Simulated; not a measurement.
**Single-point calculation of LuCuSe2**

- system: LuCuSe2 (4 atoms in the cell)
- method: DFT PBEsol, scalar-relativistic, plane waves, PAW, no spin polarisation

The structure derives from a Materials Project entry. It belongs to a series of runs on one base structure; here: formal polarisation by the Berry phase. Figures and captions count atoms from 1; the log counts them from 0 in places.

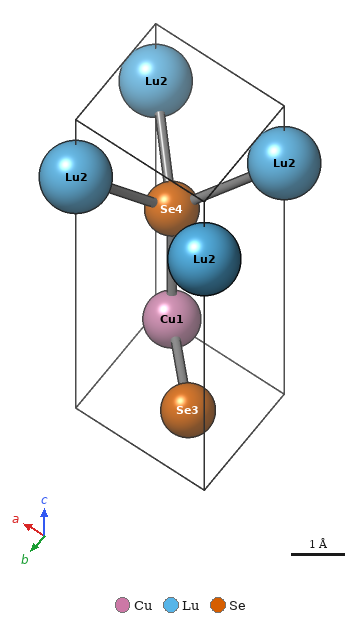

The structure (ball-and-stick view of the cell of the calculation, seen at an oblique angle; atoms are numbered from 1 in the order of the input). Near neighbours in the crystal (not all of them lie inside the picture): Cu has 4 Se at 2.40 Å; Lu has 6 Se at 2.74 to 2.85 Å; Se has 3 Cu at 2.40 Å and 3 Lu at 2.85 Å; Se has 1 Cu at 2.40 Å and 3 Lu at 2.74 Å.

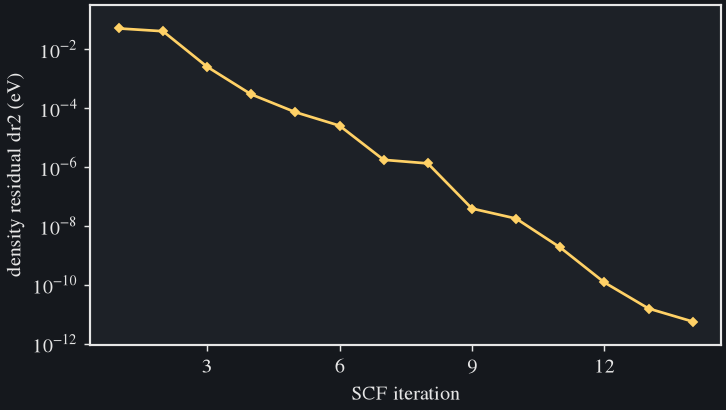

Convergence of the self-consistent field: density residual dr2 against the SCF iteration. The residual falls at every step.

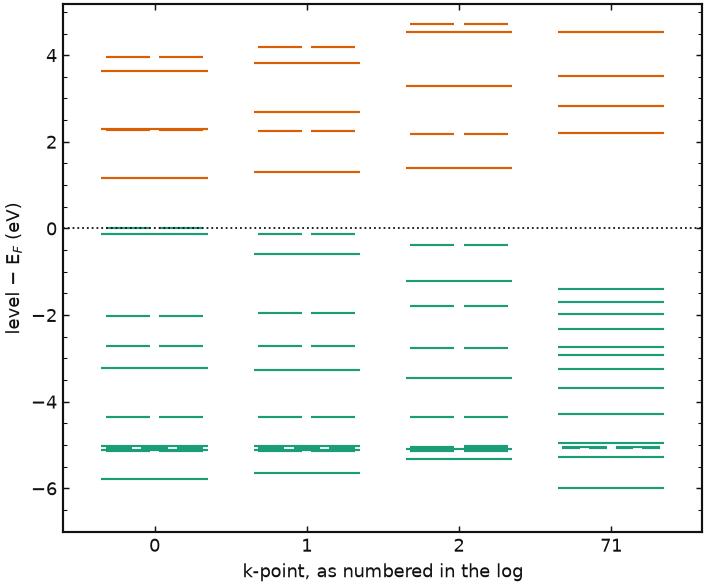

Kohn–Sham levels near the Fermi level (dotted) at the few k-points that the log prints; levels within 0.02 eV of each other stand side by side. Among these points the highest filled and lowest empty levels are 1.17 eV apart; the gap on the full mesh, 0.98 eV, has an edge at a point that isn't printed.

These pictures come from the run below.

Input:
```yaml
crystal:
  lattice:
    - [3.9782823186, 0.0, 0.0]
    - [-1.9891411593, 3.4452935514, 0.0]
    - [0.0, 0.0, 6.2712400583]
  atoms:
    - { symbol: Cu, position: [0.6666666667, 0.3333333333, 0.1817622636] }
    - { symbol: Lu, position: [0.0, 0.0, 0.8015014206] }
    - { symbol: Se, position: [0.3333333333, 0.6666666667, 0.0714091494] }
    - { symbol: Se, position: [0.6666666667, 0.3333333333, 0.5645271664] }
basis:
  ecutwfc: 420
  ecutrho_ratio: 4
kpoints:
  mp_grid: { grid: [10, 10, 6] }
hamiltonian:
  xc: pbesol
scf:
  occupations: { method: fixed }
  convergence: { dr2_threshold: 1.0e-11 }
output:
  forces: true
  stress: true
  eigenvalues: true
  polarization: {}
```

Run as:
```bash
dft run input.yaml --threads 4 --pin off --max-ram 9216MiB --backend cpu --events-out ev --progress --plain --runs-dir out
```

Log:
```
Engine: dft, aarch64-unknown-linux-gnu
Pseudopotentials: kind: paw
Pseudopotential: Cu, paw, valence charge 19, recommended cutoff 420 eV (normal), Cu.paw
Pseudopotential: Lu, paw, valence charge 25, recommended cutoff 420 eV (normal), Lu.paw
Pseudopotential: Se, paw, valence charge 16, recommended cutoff 420 eV (normal), Se.paw
Functional definition: PBEsol
  exchange = pbesol_x
  correlation = pbesol_c
Crystal: 4 atoms, lattice volume = 85.956 Å³
Basis set: ecut = 420 eV, 1701 PW (Γ), exchange–correlation on 54×54×90 points (8 copies of the dense FFT grid, shifted against one another)
Bands: 46, of which v1, the nominal top of the filled ones, is band 38 counted from 1 (37 counted from 0)
Symmetry: 6 space group operations
Space group: P3m1 (ITA 156), of the structure as read, at distance tolerance 4.4e-5 Å
k-points: 72 of 600 (time reversal used)
Non-local potential: Cu, projectors of the file, l = 0: 3, l = 1: 2, l = 2: 3, l = 3: 1
Non-local potential: Lu, projectors of the file, l = 0: 3, l = 1: 2, l = 2: 2, l = 3: 3
Non-local potential: Se, projectors of the file, l = 0: 2, l = 1: 2, l = 2: 3, l = 3: 1
PAW form: soft (Blöchl's): semilocal exchange-correlation on the pseudo side does not see the compensation charge
PAW frozen core: Cu, regenerated for the run's functional, and the local potential with it (the file was generated under x = pbe(κ = 0.804, μ = 0.2195149727645171), c = pbe(β = 0.06672455060314922))
PAW frozen core: Lu, regenerated for the run's functional, and the local potential with it (the file was generated under x = pbe(κ = 0.804, μ = 0.2195149727645171), c = pbe(β = 0.06672455060314922))
PAW frozen core: Se, regenerated for the run's functional, and the local potential with it (the file was generated under x = pbe(κ = 0.804, μ = 0.2195149727645171), c = pbe(β = 0.06672455060314922))
PAW one-centre angular grid: Cu, 590 points (default); XC on 64 Gauss nodes
PAW one-centre angular grid: Lu, 590 points (default); XC on 64 Gauss nodes
PAW one-centre angular grid: Se, 590 points (default); XC on 64 Gauss nodes
Initial density: superposition of atomic densities (neutral atoms: chi_scale 0, normalization atom), corrected by the library's trained network
Initial wavefunctions: pseudopotential atomic-orbital guess
Functional: x = pbesol(κ = 0.804, μ = 0.12345679012345678), c = pbesol(β = 0.046)
SCF iter   1: F=—  HF=-32053.318595 eV  |F-HF|=—  |Δ(HF+E_count)|=         —  Δρ=9.37e-3  dr2=5.17e-2  ethr=1.77e-3  ⟨swp⟩=5.0  Hψ=12766  notcnv=0  defer=386
preconditioner: auto → Resta (q_TF=auto, 2.673 Å⁻¹)  ε∞=6.2  [insulator: Δε(μ)=0.889 eV  Ē_g=11.909 eV  n_scr=22 (ndim 8)  ℏωp=27.2 eV  f_vac=0.098  ε∞_Penn≈6.2]
SCF iter   2: F=—  HF=-32053.318046 eV  |F-HF|=—  |Δ(HF+E_count)|=   5.49e-4  Δρ=8.57e-3  dr2=4.16e-2  ethr=6.80e-5  ⟨swp⟩=3.0  Hψ=9284  notcnv=0  defer=427
SCF iter   3: F=—  HF=-32053.307999 eV  |F-HF|=—  |Δ(HF+E_count)|=   1.00e-2  Δρ=1.80e-3  dr2=2.58e-3  ethr=5.47e-5  ⟨swp⟩=2.5  Hψ=6060  notcnv=0  defer=425
SCF iter   4: F=—  HF=-32053.307694 eV  |F-HF|=—  |Δ(HF+E_count)|=   3.05e-4  Δρ=5.23e-4  dr2=2.97e-4  ethr=3.40e-6  ⟨swp⟩=2.8  Hψ=5571  notcnv=0  defer=428
SCF iter   5: F=—  HF=-32053.307688 eV  |F-HF|=—  |Δ(HF+E_count)|=   6.44e-6  Δρ=2.80e-4  dr2=7.38e-5  ethr=3.90e-7  ⟨swp⟩=2.3  Hψ=5918  notcnv=0  defer=421
SCF iter   6: F=—  HF=-32053.307685 eV  |F-HF|=—  |Δ(HF+E_count)|=   2.95e-6  Δρ=1.77e-4  dr2=2.57e-5  ethr=9.72e-8  ⟨swp⟩=2.0  Hψ=5662  notcnv=0  defer=187
SCF iter   7: F=—  HF=-32053.307702 eV  |F-HF|=—  |Δ(HF+E_count)|=   1.74e-5  Δρ=3.73e-5  dr2=1.77e-6  ethr=3.38e-8  ⟨swp⟩=2.0  Hψ=5274  notcnv=0  defer=128
SCF iter   8: F=—  HF=-32053.307697 eV  |F-HF|=—  |Δ(HF+E_count)|=   5.42e-6  Δρ=4.26e-5  dr2=1.34e-6  ethr=2.33e-9  ⟨swp⟩=2.0  Hψ=5910  notcnv=0  defer=125
SCF iter   9: F=—  HF=-32053.307697 eV  |F-HF|=—  |Δ(HF+E_count)|=   4.05e-8  Δρ=7.24e-6  dr2=3.92e-8  ethr=1.77e-9  ⟨swp⟩=2.0  Hψ=5581  notcnv=0  defer=125
SCF iter  10: F=—  HF=-32053.307697 eV  |F-HF|=—  |Δ(HF+E_count)|=   1.88e-9  Δρ=5.03e-6  dr2=1.79e-8  ethr=5.15e-11  ⟨swp⟩=3.0  Hψ=6576  notcnv=0  defer=125
SCF iter  11: F=—  HF=-32053.307697 eV  |F-HF|=—  |Δ(HF+E_count)|=   1.23e-9  Δρ=1.72e-6  dr2=1.86e-9  ethr=2.35e-11  ⟨swp⟩=2.1  Hψ=5615  notcnv=0  defer=125
SCF iter  12: F=—  HF=-32053.307697 eV  |F-HF|=—  |Δ(HF+E_count)|=  9.86e-10  Δρ=3.87e-7  dr2=1.21e-10  ethr=2.45e-12  ⟨swp⟩=2.5  Hψ=6138  notcnv=0  defer=125
SCF iter  13: F=—  HF=-32053.307697 eV  |F-HF|=—  |Δ(HF+E_count)|=  1.02e-10  Δρ=1.18e-7  dr2=1.57e-11  ethr=1.00e-12  ⟨swp⟩=1.3  Hψ=3537  notcnv=0  defer=125
SCF iter  14: F=-32053.307697 eV  HF=-32053.307697 eV  |F-HF|=7.28e-12  |Δ(HF+E_count)|=  7.28e-12  Δρ=7.53e-8  dr2=5.66e-12  ethr=1.00e-12  ⟨swp⟩=15.5  Hψ=27746  notcnv=0
SCF 1 converged in 14 iterations: F = -32053.307697 eV  dr2 = 5.66e-12
  greatest PAW one-centre occupation: 1.000 electrons in one spin orbital (limit 2), on the Cu atom at site 0 (counted from 0), in its partial waves of l = 0
NSCF: frozen V_eff on 74 k-points
SCF converged after 14 iterations
Free energy (F): -32053.307697 eV
Harris-Foulkes:  -32053.307697 eV  (|F-HF|=7.28e-12)
Internal energy: -32053.307697 eV  (E = F + TS)
E sigma→0 (E₀):  -32053.307697 eV
Fermi energy:    11.681379 eV
--- Per-component energies (eV) ---
  E_band       = -1169.847510
  E_kinetic    = 960.208380
  E_local      = -16966.506175  (includes V_loc(G=0)·N_el)
  E_nonlocal   = -204.198978
  E_hartree    = 7643.731447
  E_xc         = -513.603094
  E_vxc        = -571.056773  (∫ρ·V_xc dr)
  E_paw        = -12623.799077  (= ΣΔE_a)
  E_vpaw       = 324.244202  (= ΣTr[D̂ρ^β])
  E_aug_tail   = -0.000897  (compensation charges beyond the density's cutoff)
  E_ewald      = -10352.554574
  E_core_change = 3.415271  (= ΣΔE_core)
  E_smearing   = -0.000000  (= −TS)
  E_closure    = -0.000000  (closes the sum)
  Σ components = -32053.307697   (vs F -32053.307697, Δ=0.00e0)
--- Forces (eV/Å), atoms counted from 1 ---
  atom   1  Cu     0.00000000     0.00000000     0.00030659
  atom   2  Lu     0.00000000    -0.00000000    -0.00019729
  atom   3  Se    -0.00000000     0.00000000    -0.00025915
  atom   4  Se    -0.00000000    -0.00000000     0.00014996
  max |Σ_I F_I| component: 1.11e-7 eV/Å
--- Stress (GPa, compression-positive) ---
        0.000450       0.000000       0.000000
        0.000000       0.000450      -0.000000
        0.000000      -0.000000       0.002841
  P = ⅓ Tr σ = 0.0012 GPa (0.012 kbar)
--- Band table (eV; the first three rows and the last of 72) ---
  k-point 0: bands = ["-100.2921", "-57.8488", "-57.8488", "-57.8263", "-44.6297", "-36.3823", "-36.3823", "-36.3366", "-36.3366", "-36.3198", "-35.4552", "-35.4436", "-35.4436", "-35.4093", "-35.4093", "-15.3936", "-15.2887", "-15.2887", "-2.6330", "-0.9875", "5.8871", "6.5398", "6.5398", "6.5716", "6.6056", "6.6207", "6.6207", "6.6521", "7.3257", "7.3257", "8.4578", "8.9726", "8.9726", "9.6656", "9.6656", "11.5621", "11.6814", "11.6814", "12.8526", "13.9577", "13.9577", "13.9809", "15.3152", "15.6282", "15.6282", "18.5549"]
  k-point 1: bands = ["-100.2921", "-57.8488", "-57.8488", "-57.8263", "-44.6297", "-36.3823", "-36.3823", "-36.3366", "-36.3366", "-36.3198", "-35.4552", "-35.4436", "-35.4436", "-35.4093", "-35.4093", "-15.3937", "-15.2886", "-15.2886", "-2.5953", "-1.0534", "6.0317", "6.5400", "6.5400", "6.5737", "6.6096", "6.6208", "6.6208", "6.6521", "7.3227", "7.3227", "8.4050", "8.9561", "8.9561", "9.7377", "9.7377", "11.0871", "11.5604", "11.5604", "12.9956", "13.9215", "13.9215", "14.3795", "15.5108", "15.8624", "15.8624", "18.5793"]
  k-point 2: bands = ["-100.2921", "-57.8488", "-57.8488", "-57.8263", "-44.6297", "-36.3823", "-36.3823", "-36.3366", "-36.3366", "-36.3198", "-35.4551", "-35.4436", "-35.4436", "-35.4093", "-35.4093", "-15.3940", "-15.2886", "-15.2886", "-2.5104", "-1.1932", "6.3501", "6.5404", "6.5404", "6.5787", "6.6211", "6.6211", "6.6449", "6.6521", "7.3168", "7.3168", "8.2349", "8.9274", "8.9274", "9.9008", "9.9008", "10.4565", "11.3062", "11.3062", "13.0664", "13.8605", "13.8605", "14.9802", "16.2081", "16.4064", "16.4064", "18.4603"]
  k-point 71: bands = ["-100.2921", "-57.8490", "-57.8489", "-57.8263", "-44.6267", "-36.3822", "-36.3821", "-36.3367", "-36.3365", "-36.3195", "-35.4550", "-35.4437", "-35.4435", "-35.4091", "-35.4090", "-15.3860", "-15.3619", "-15.3590", "-1.7819", "-0.7563", "5.6826", "6.3956", "6.6015", "6.6049", "6.6121", "6.6177", "6.6282", "6.6294", "6.7385", "7.3992", "7.9914", "8.4432", "8.7637", "8.9426", "9.3546", "9.6986", "9.9832", "10.2774", "13.8820", "14.5145", "15.2074", "16.2246", "17.1382", "17.3453", "17.8479", "18.3851"]
--- Formal polarisation (Berry phase): one branch of a lattice of values; only differences between neighbouring runs are physical ---
  axis  mesh            electronic          ionic      p = total  spread (rad)  least overlap  resolved gap  δp at fixed H ≤   (phases in cycles; p mod 1; gap in eV; gap and δp judge the states as solved, not the mesh's step, its correction or the SCF's stop)
  b1    10×10×6         0.00000000    28.66666667    28.66666667      0.119729         0.8398        1.1712           7.1e-5
  b2    10×10×6         0.00000000    22.33333333    22.33333333      0.119729         0.8398        1.1712           7.1e-5
  b3    10×10×6        -0.33321561    33.66599958    33.33278397      0.314920         0.8998        1.1712           5.7e-5
  quantum along a1:   0.04628288 e/Å² =    74.153343 µC/cm²
  quantum along a2:   0.04628288 e/Å² =    74.153343 µC/cm²
  quantum along a3:   0.07295888 e/Å² =   116.893016 µC/cm²
  P = (  0.80995034,   0.89516795,   2.43192265) e/Å² = ( 1297.683509,  1434.217167,  3896.369638) µC/cm²  (mod the quanta)
```

Results in brief:

| quantity | value |
| --- | --- |
| outcome | converged |
| space group (tolerance 0.01 Å) | P3m1 (156) |
| electrons treated | 76 |
| free energy | −32053.3077 eV |
| Fermi energy | 11.681 eV |
| gap on the k-point mesh | 0.98 eV |
| pressure | 0.00 GPa |
| largest force (length of the vector) | under 0.001 eV/Å |
| hardware | 4 threads of Arm Neoverse V2, 24 GiB of memory available, shared host |
| wall time | 25 s (CPU time 94 s) |
| peak memory | 1.2 GiB |
